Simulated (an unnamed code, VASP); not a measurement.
# CmSi2: VASP beside the unnamed code, part 2 of 2

Aim: how closely do two programs agree when they are given the same cell, functional and k mesh?

VASP 6.6.1 and the unnamed code.

So far. Step 2 (unnamed code: single point, PBE): The run ends at a pressure of 6.76 GPa, with forces up to 0.073 eV/Å.

In doubt: an open 5f shell, unless half filled, can sit in one of many states, so energies may not be the lowest and differences between runs may mislead.

### 3. VASP: single point, PBE (continued)

Level of this step: PBE, spin-polarised from a ferromagnetic start; plane waves and PAW (Cm, Si) (VASP).

Numbers of over 12 decimals in the logs are rounded to 6 here.

From OUTCAR (step 3):

```text
ion  position               nearest neighbor table
   1  0.750  0.250  0.500-   4 3.02   4 3.02   4 3.02   5 3.02   4 3.02   5 3.02   5 3.02   5 3.02
                             3 3.03   3 3.03   6 3.03   6 3.03
   2  0.000  0.000  0.000-   3 3.02   3 3.02   3 3.02   6 3.02   3 3.02   6 3.02   6 3.02   6 3.02
                             4 3.03   5 3.03   4 3.03   5 3.03
   3  0.583  0.583  0.000-   6 2.28   5 2.29   5 2.29   2 3.02   2 3.02   2 3.02   2 3.02   1 3.03
                             1 3.03
   4  0.333  0.833  0.500-   5 2.28   6 2.29   6 2.29   1 3.02   1 3.02   1 3.02   1 3.02   2 3.03
                             2 3.03
   5  0.167  0.667  0.500-   4 2.28   3 2.29   3 2.29   1 3.02   1 3.02   1 3.02   1 3.02   2 3.03
                             2 3.03
   6  0.417  0.417  0.000-   3 2.28   4 2.29   4 2.29   2 3.02   2 3.02   2 3.02   2 3.02   1 3.03
                             1 3.03

  LATTYP: Found a body centered tetragonal cell.
 ALAT       =     3.9630000000
 C/A-ratio  =     3.4620237194

 Subroutine GETGRP returns: Found 16 space group operations
 (whereof  8 operations were pure point group operations)

The static configuration has the point symmetry D_2d.
 The point group associated with its full space group is D_4h.

 Found     75 irreducible k-points:

   k-points           NKPTS =     75   k-points in BZ     NKDIM =     75   number of bands    NBANDS=     35

   dimension x,y,z NGX =    48 NGY =   48 NGZ =   48
   dimension x,y,z NGXF=    96 NGYF=   96 NGZF=   96

   ENCUT  =  400.0 eV  29.40 Ry    5.42 a.u.  12.08 12.08 12.08*2*pi/ulx,y,z

   NELECT =      52.0000    total number of electrons

 k-points in reciprocal lattice and weights: Automatic mesh
   0.00000000  0.00000000  0.00000000       0.001
   0.11111111  0.00000000 -0.00000000       0.011
   0.22222222  0.00000000  0.00000000       0.011
   0.33333333  0.00000000  0.00000000       0.011
   0.44444444  0.00000000  0.00000000       0.011
   0.11111111  0.11111111 -0.00000000       0.011
   0.22222222  0.11111111 -0.00000000       0.022
   0.33333333  0.11111111  0.00000000       0.022
   0.44444444  0.11111111 -0.00000000       0.022
[...]
-0.44444444  0.44444444  0.44444444       0.005
  -0.44444444 -0.44444444  0.44444444       0.003

 average (electrostatic) potential at core
       1 -83.3928       2 -83.3928       3 -78.7019       4 -78.7019       5 -78.7019
       6 -78.7019

 E-fermi :  10.9835

 spin component 1
 k-point     1 :       0.0000    0.0000    0.0000
  band No.  band energies     occupation
    ...
     28       8.9661      1.00000
     29       8.9661      1.00000
     30       9.4124      1.00000
     31       9.4124      1.00000
     32       9.6330      1.00000
     33      10.9947      0.44423
     34      11.8241      0.00000
     35      12.1877      0.00000

 k-point     2 :       0.1111    0.0000   -0.0000
  band No.  band energies     occupation
    ...
     28       8.9425      1.00000
     29       9.0603      1.00000
     30       9.2368      1.00000
     31       9.4200      1.00000
     32       9.8902      1.00000
     33      11.4365      0.00012
     34      11.7082      0.00000
     35      12.0229      0.00000

 k-point     3 :       0.2222    0.0000    0.0000
  band No.  band energies     occupation
    ...
     28       8.8803      1.00000
     29       8.9295      1.00000
     30       9.3646      1.00000
     31       9.4087      1.00000
     32      10.1423      1.00000
     33      11.1758      0.02092
     34      11.3513      0.00064
     35      12.1408      0.00000

 k-point     4 :       0.3333    0.0000    0.0000
  band No.  band energies     occupation
    ...
     29       8.9139      1.00000
     30       9.2196      1.00000
     31       9.4722      1.00000
     32      10.0464      1.00000
     33      10.8960      0.85177
     34      11.1010      0.08694
     35      12.4480      0.00000

 k-point     5 :       0.4444    0.0000    0.0000
  band No.  band energies     occupation
    ...
     29       8.7324      1.00000
     30       9.0108      1.00000
     31       9.6757      1.00000
     32       9.8707      1.00000
     33      10.8747      0.89805
     34      11.1048      0.08122
     35      11.7470      0.00000

 k-point     6 :       0.1111    0.1111   -0.0000
  band No.  band energies     occupation
    ...
     28       8.8341      1.00000
     29       9.0256      1.00000
     30       9.0617      1.00000
     31       9.7534      1.00000
     32      10.1551      1.00000
     33      11.3546      0.00060
     34      11.5199      0.00002
     35      11.8520      0.00000

  Total        3.6699588      3.6699588      5.0295800      0.0000000      0.0000000      0.0000000
  in kB       54.5757252     54.5757252     74.7945659      0.0000000      0.0000000      0.0000000
  external PRESSURE =      61.3153387 kB  Pullay stress =       0.0000000 kB

  energy-cutoff  :      400.00
  volume of cell :      107.74
      direct lattice vectors                 reciprocal lattice vectors
    -1.981500000  1.981500000  6.860000000     0.000000000  0.252334090  0.072886297
     1.981500000 -1.981500000  6.860000000     0.252334090  0.000000000  0.072886297
     1.981500000  1.981500000 -6.860000000     0.252334090  0.252334090  0.000000000

 POSITION                                       TOTAL-FORCE (eV/Angst)
 -----------------------------------------------------------------------------------
      0.00000      1.98150      3.43000        -0.000000     -0.000000     -0.000000
      0.00000      0.00000      0.00000        -0.000000     -0.000000     -0.000000
      0.00000      0.00000      7.99876         0.000000      0.000000      0.075878
      1.98150      0.00000      4.56876         0.000000      0.000000      0.075878
      1.98150      0.00000      2.29124         0.000000      0.000000     -0.075878
      0.00000      0.00000      5.72124        -0.000000     -0.000000     -0.075878
 -----------------------------------------------------------------------------------
    total drift:                                0.000000     -0.000000      0.000000

  FREE ENERGIE OF THE ION-ELECTRON SYSTEM (eV)
  ---------------------------------------------------
  free  energy   TOTEN  =       -60.0821255130 eV

  energy  without entropy=      -60.0514768456  energy(sigma->0) =      -60.06680118

 total charge
# of ion       s       p       d       f       tot
--------------------------------------------------
    1        2.143   6.258   0.916   7.046  16.362
    2        2.143   6.258   0.916   7.046  16.362
    3        0.743   0.972   0.000   0.000   1.715
    4        0.743   0.972   0.000   0.000   1.715
    5        0.743   0.972   0.000   0.000   1.715
    6        0.743   0.972   0.000   0.000   1.715
--------------------------------------------------
tot          7.258  16.402   1.832  14.092  39.583

 magnetization (x)
# of ion       s       p       d       f       tot
--------------------------------------------------
    1        0.011  -0.097   0.107   6.355   6.376
    2        0.011  -0.097   0.107   6.355   6.376
    3       -0.029  -0.044   0.000   0.000  -0.073
    4       -0.029  -0.044   0.000   0.000  -0.073
    5       -0.029  -0.044   0.000   0.000  -0.073
    6       -0.029  -0.044   0.000   0.000  -0.073
--------------------------------------------------
tot         -0.096  -0.369   0.214  12.709  12.459

[... 6 further parts left out ...]
```

The run ends at a pressure of 6.13 GPa, with forces up to 0.076 eV/Å.

### 4. Differences

Known differences besides the PAW data sets themselves: the cutoff is 420 eV in the unnamed code and 400 eV in VASP; VASP leaves aspherical gradient terms in its spheres out (LASPH is not set), the unnamed code keeps them; site moments are counted in spheres of each program's own size. Total energies have different zeros and are not compared.

The two programs side by side:

| quantity | unnamed code | VASP | difference |
| --- | --- | --- | --- |
| pressure (GPa) | 6.76 | 6.13 | +0.63 |
| total moment (μB) | 12.50 | 12.57 | -0.07 |
| moment on Cm1 (μB) | 6.37 | 6.38 | -0.01 |
| moment on Cm2 (μB) | 6.37 | 6.38 | -0.01 |
| moment on Si3 (μB) | -0.07 | -0.07 | 0.00 |
| moment on Si4 (μB) | -0.07 | -0.07 | 0.00 |
| moment on Si5 (μB) | -0.07 | -0.07 | 0.00 |
| moment on Si6 (μB) | -0.07 | -0.07 | 0.00 |

Forces (eV/Å; atoms numbered as in POSCAR):

| atom | unnamed code x, y, z | VASP x, y, z |
| --- | --- | --- |
| Cm1 | 0.000, 0.000, 0.000 | 0.000, 0.000, 0.000 |
| Cm2 | 0.000, 0.000, 0.000 | 0.000, 0.000, 0.000 |
| Si3 | 0.000, 0.000, 0.073 | 0.000, 0.000, 0.076 |
| Si4 | 0.000, 0.000, 0.073 | 0.000, 0.000, 0.076 |
| Si5 | 0.000, 0.000, -0.073 | 0.000, 0.000, -0.076 |
| Si6 | 0.000, 0.000, -0.073 | 0.000, 0.000, -0.076 |

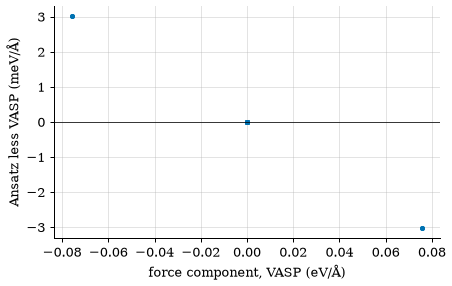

Difference of the force components against their size.

The forces differ by 1.4 meV/Å r.m.s., which is 4.0 % of the r.m.s. force of 0.04 eV/Å (both taken over all components). The unnamed code's pressure holds a Pulay correction of 0.08 GPa; VASP's holds none.

### 5. Outcome

```yaml
r_m_s_force_difference_single_point_pbe: 1.4 meV/Å
difference_in_pressure_single_point_pbe: 0.63 GPa
```

In words: The difference in pressure is 0.63 GPa (single point, PBE), within the 1 GPa picked in this series as the mark of a large difference. How closely two codes agree says nothing of how well the functional describes the real material.

What the underlying runs cost (SCF, PBE, spin-polarised, CmSi2, 6 atoms, k-mesh 9×9×9), on shared hosts:

| program | cutoff | hardware | wall time |
| --- | --- | --- | --- |
| VASP | 400 eV | 2 MPI ranks of AMD EPYC 7R43 (Zen 3) | not given |
| unnamed code | 420 eV | 4 threads of Arm Neoverse V2 | 18 s |

[Lines on the potential files, build, host, timing and source positions are cut from VASP's logs without a mark.]

[Logs are printed without paths, hosts, clocks, repeated set-up lines and the standing remarks that a program may print on its own settings, such as how far it seeks lower states.]

[Hosts, paths, dates, database ids (printed as entryN), source tags and the programs' standing remarks are cut or masked in the printed files.]
